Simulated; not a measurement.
# BGeP (singlet): one geometry, many settings

Aim: run BGeP (singlet) at one geometry under a spread of methods and options, and see what each costs and gives.

Program: an electronic-structure code, Gaussian basis. Level of theory: the settings change from run to run. These are calculated values, not measurements.

36 further runs of the same task are left out: 1 for a known fault of the program, 21 that didn't finish, 14 set aside as unsound or not needed.

## (1) The geometry

The geometry is a PBE0/def2-TZVP stationary point (not a proven minimum). No spin-orbit coupling is included. The filled d shell of Ge may be among the frozen orbitals whatever the setting's name suggests; the logs give the count.

3 atoms, charge 0, spin multiplicity 1.

Atoms are counted from 1 here; the program's logs count them from 0.

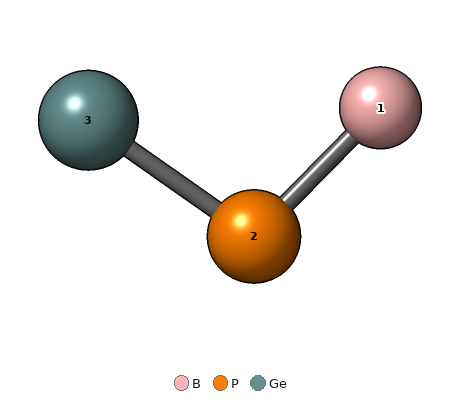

The structure; boron pink, phosphorus orange, germanium teal; atoms are numbered from 1 in the order of the file.

## (2) CASSCF(4,6)/cc-pVDZ

Input file in.yaml:

```yaml
crystal:
  periodic: [false, false, false]
  atoms:
    - {symbol: B, position_ang: [0.000000, -1.147784, 2.057616]}
    - {symbol: P, position_ang: [0.000000, 0.554167, 1.215154]}
    - {symbol: Ge, position_ang: [0.000000, -0.065473, -0.824378]}
basis:
  gaussian: {orbitals: cc-pVDZ, fitting: {mean_field: def2-universal-jkfit}}
hamiltonian: {pseudopotentials: {relativity: none}}
correlation: {active_space: {window: {electrons: 4, orbitals: 6}}}
scf: {lower_state_search: off}
```

On the command line:

```console
$ dft run in.yaml --threads 1 --pin off --events-out ev --progress --plain --max-ram 2393MiB
```

The program printed:

```text
Functional definition: HF
  name "HF"
  cite "Fock, Z. Phys. 61, 126 (1930) doi:10.1007/BF01340294"
  parent pbe
  exchange = exact_x
  correlation = 0
these checks for a lower state are left out or cut short: stability, starts, cluster_reference, orbital_swaps, neighbouring_geometries, increment
469 factors; integrals over basis functions are off by at most 3.1e-2 eV
mean field evaluation 1: about -66411.9789 eV, gradient 1.4e1 eV
mean field evaluation 2: about -66412.5556 eV, gradient 9.9e0 eV
mean field evaluation 4: about -66413.0569 eV, gradient 1.1e0 eV
mean field evaluation 8: about -66413.0954 eV, gradient 3.0e-6 eV
mean field -66413.09540013 eV, -2440.6362395418 hartree, gradient 3.0e-6 eV, S^2 0.000000; 0 other end points of the search recorded, 0 dependent functions left out
reference -66413.09540013 eV, -2440.6362395418 hartree; 26, 26 occupied and 33, 33 virtual orbitals, 469 factors
state -66414.66367234 eV, -2440.6938724825 hartree
Total energy: -66414.66367234 eV, -2440.6938724825 hartree
Checks for a lower state left out: stability, starts, cluster_reference, orbital_swaps, neighbouring_geometries, increment
```

Run time: 3.6 s. Hardware: 1 thread of AMD EPYC, shared host.

From the report: 225 determinants; active occupations 1.92, 1.86, 0.09, 0.06, 0.06, 0.01.

## (3) BCCD on RHF/6-31G

Input file in.yaml:

```yaml
crystal:
  periodic: [false, false, false]
  atoms:
    - {symbol: B, position_ang: [0.000000, -1.147784, 2.057616]}
    - {symbol: P, position_ang: [0.000000, 0.554167, 1.215154]}
    - {symbol: Ge, position_ang: [0.000000, -0.065473, -0.824378]}
basis:
  gaussian: {orbitals: 6-31G}
magnetization: {spin_polarized: false}
correlation: {method: bccd, electrons: valence}
scf: {lower_state_search: off}
```

The command is unchanged.

The program printed, shortened:

```text
Functional definition: HF
  name "HF"
  cite "Fock, Z. Phys. 61, 126 (1930) doi:10.1007/BF01340294"
  parent pbe
[...]
516 factors; integrals over basis functions are off by at most 3.1e-4 eV
[...]
mean field -66402.81181464 eV, -2440.2583247454 hartree, gradient 1.4e-6 eV, S^2 0.000000; 0 other end points of the search recorded, 0 dependent functions left out
15 core orbitals not correlated: weight in the atoms' cores, before any rotation towards them, 1.000 or more for the frozen orbitals, at most 0.000 for the correlated occupied ones
reference -66402.81181464 eV, -2440.2583247454 hartree; 11, 11 occupied and 25, 25 virtual orbitals, 516 factors
second order -8.36849437 eV of doubles, -0.00000000 eV of singles
cycle   1  -8.17033312 eV  change    2.0e-1 eV  update   1.5e-1
[...]
cycle  14  -8.72396778 eV  change   -2.0e-6 eV  update   2.3e-5
Total energy: -66411.53578242 eV, -2440.5789246481 hartree
Checks for a lower state left out: stability, starts, cluster_reference, orbital_swaps, neighbouring_geometries, increment
```

It took 3 s on 1 thread of AMD EPYC, shared host.

From the report: correlation -8.7240 eV; largest double amplitude 0.09.

## (4) HF/cc-pVDZ

Edit in.yaml of step 3 so:

```diff
@@ -7,5 +7,7 @@
 basis:
-  gaussian: {orbitals: 6-31G}
+  gaussian: {orbitals: cc-pVDZ}
 magnetization: {spin_polarized: false}
-correlation: {method: bccd, electrons: valence}
-scf: {lower_state_search: off}
+hamiltonian: {xc: hf}
+accuracy: high
+scf: {lower_state_search: full}
+output: {forces: true, orbitals: {seedname: orbitals}}
```

Launched as before.

The program printed, shortened:

```text
Functional definition: HF
  name "HF"
  cite "Fock, Z. Phys. 61, 126 (1930) doi:10.1007/BF01340294"
  parent pbe
[...]
1223 factors; integrals over basis functions are off by at most 4.4e-9 eV
[...]
mean field -66413.09791983 eV, -2440.6363321393 hartree, gradient 2.3e-8 eV, S^2 0.000000; 0 other end points of the search recorded, 0 dependent functions left out
[...]
reference -66413.09791983 eV, -2440.6363321393 hartree; 26, 26 occupied and 33, 33 virtual orbitals, 1223 factors
Total energy: -66413.09791983 eV, -2440.6363321393 hartree
Atom 0 at     0.000000    -1.147784     2.057616 Å, force     0.000000    -0.561497     0.175091 eV/Å
Atom 1 at     0.000000     0.554167     1.215154 Å, force     0.000000     0.598113    -0.337064 eV/Å
Atom 2 at     0.000000    -0.065473    -0.824378 Å, force    -0.000000    -0.036616     0.161973 eV/Å
Dipole moment:    -0.000000     0.226603    -0.731134 e Å
```

Wall time 11 s (1 thread of AMD EPYC, shared host).

## (5) CCSD on RHF/6-31G

Input file in.yaml:

```yaml
crystal:
  periodic: [false, false, false]
  atoms:
    - {symbol: B, position_ang: [0.000000, -1.147784, 2.057616]}
    - {symbol: P, position_ang: [0.000000, 0.554167, 1.215154]}
    - {symbol: Ge, position_ang: [0.000000, -0.065473, -0.824378]}
basis:
  gaussian: {orbitals: 6-31G}
magnetization: {spin_polarized: false}
correlation: {method: ccsd, electrons: outside_noble_gas, diis_vectors: 4}
```

Launched as before.

The program printed, shortened:

```text
Functional definition: HF
  name "HF"
  cite "Fock, Z. Phys. 61, 126 (1930) doi:10.1007/BF01340294"
  parent pbe
[...]
516 factors; integrals over basis functions are off by at most 3.1e-4 eV
[...]
mean field -66402.81181464 eV, -2440.2583247454 hartree, gradient 1.4e-6 eV, S^2 0.000000; 6 other end points of the search recorded, 0 dependent functions left out; unrestricted orbitals would lower it
determinant -66402.81181464 eV, -2440.2583247454 hartree, with singles and doubles -66407.68131073 eV, -2440.4372754261 hartree
determinant -66397.19128167 eV, -2440.0517739686 hartree, with singles and doubles -66402.36574166 eV, -2440.2419318660 hartree
20 core orbitals not correlated: weight in the atoms' cores, before any rotation towards them, 0.998 or more for the frozen orbitals, at most 0.001 for the correlated occupied ones
reference -66402.81181464 eV, -2440.2583247454 hartree; 6, 6 occupied and 25, 25 virtual orbitals, 516 factors
second order -4.08530650 eV of doubles, -0.00000000 eV of singles
cycle   1  -4.86860309 eV  change    8.9e-4 eV  update   9.0e-3
[...]
cycle  10  -4.88075295 eV  change    9.6e-6 eV  update   1.1e-5
WARN: the results are in doubt because among natural orbitals full CI differs from the method by -0.132 eV
Total energy: -66407.69256759 eV, -2440.4376891080 hartree
In doubt: among natural orbitals full CI differs from the method by -0.132 eV
```

Wall time 13 s (1 thread of AMD EPYC, shared host).

From the report: correlation -4.8808 eV; T1 0.060; largest double amplitude 0.09. Mind the lines of doubt at the end of the log.

## (6) CCSD(T) on UHF/cc-pVDZ

Input file in.yaml:

```yaml
crystal:
  periodic: [false, false, false]
  atoms:
    - {symbol: B, position_ang: [0.000000, -1.147784, 2.057616]}
    - {symbol: P, position_ang: [0.000000, 0.554167, 1.215154]}
    - {symbol: Ge, position_ang: [0.000000, -0.065473, -0.824378]}
basis:
  gaussian: {orbitals: cc-pVDZ, point_charges: [{charge: 1.00, position_ang: [4.048, 0.186, 0.554]}]}
magnetization: {spin_polarized: true, initial_magnetization: 0}
correlation: {method: ccsd_t, electrons: outside_noble_gas}
```

Same command.

The program printed, shortened:

```text
Functional definition: HF
  name "HF"
  cite "Fock, Z. Phys. 61, 126 (1930) doi:10.1007/BF01340294"
  parent pbe
[...]
654 factors; integrals over basis functions are off by at most 9.9e-4 eV
[...]
mean field -66413.34404627 eV, -2440.6453771189 hartree, gradient 3.6e-7 eV, S^2 0.705192; 12 other end points of the search recorded, 0 dependent functions left out
determinant -66413.34404627 eV, -2440.6453771189 hartree, with singles and doubles -66420.77510416 eV, -2440.9184634595 hartree
determinant -66412.54624019 eV, -2440.6160582862 hartree, with singles and doubles -66419.62982780 eV, -2440.8763753297 hartree
determinant -66413.17368683 eV, -2440.6391165252 hartree, with singles and doubles -66420.91662323 eV, -2440.9236641895 hartree
20 core orbitals not correlated: weight in the atoms' cores, before any rotation towards them, 0.999 or more for the frozen orbitals, at most 0.000 for the correlated occupied ones
reference -66413.34404627 eV, -2440.6453771189 hartree; 6, 6 occupied and 33, 33 virtual orbitals, 654 factors
second order -6.13373516 eV of doubles, -0.00000000 eV of singles
cycle   1  -7.43900348 eV  change   -7.9e-3 eV  update   1.7e-2
[...]
cycle  19  -7.54204516 eV  change    4.0e-6 eV  update   2.5e-6
perturbative correction -0.50414396 eV, -0.0185269489 hartree
Total energy: -66421.39023539 eV, -2440.9410691153 hartree
```

Run time: 1.9 min. Hardware: 1 thread of AMD EPYC, shared host.

From the report: ⟨S²⟩ of the determinant 0.705 (pure singlet: 0.00); correlation -8.0462 eV; T1 0.108; largest double amplitude 0.08. The determinant is far from a pure spin state, so its energy mixes those of several spin states (harmless only where they are near-degenerate, as at dissociation).

## (7) All runs side by side

 † marks a result that the program doubts.

```
                                         level         correlated  functions  energy (eV)     time
                           CASSCF(4,6)/cc-pVDZ                            59  -66414.6637    3.6 s
                             BCCD on RHF/6-31G            valence         51  -66411.5358      3 s
                                    HF/cc-pVDZ                            59  -66413.0979     11 s
                           CCSD on RHF/6-31G †  outside noble gas         51  -66407.6926     13 s
CCSD(T) on UHF/cc-pVDZ (beside a point charge)  outside noble gas         59  -66421.3902  1.9 min
```

## (8) Summary of results

| quantity | value |
| --- | --- |
| runs | 5 |
| quickest | BCCD on RHF/6-31G, 3 s |
| slowest | CCSD(T) on UHF/cc-pVDZ (beside a point charge), 1.9 min |

**Reading.** Total energies in different bases, with other cores or another treatment of relativity can't be set against each other. CCSD(T) on UHF/cc-pVDZ (beside a point charge) took 38 times as long as BCCD on RHF/6-31G; the jobs differ in more than the method.
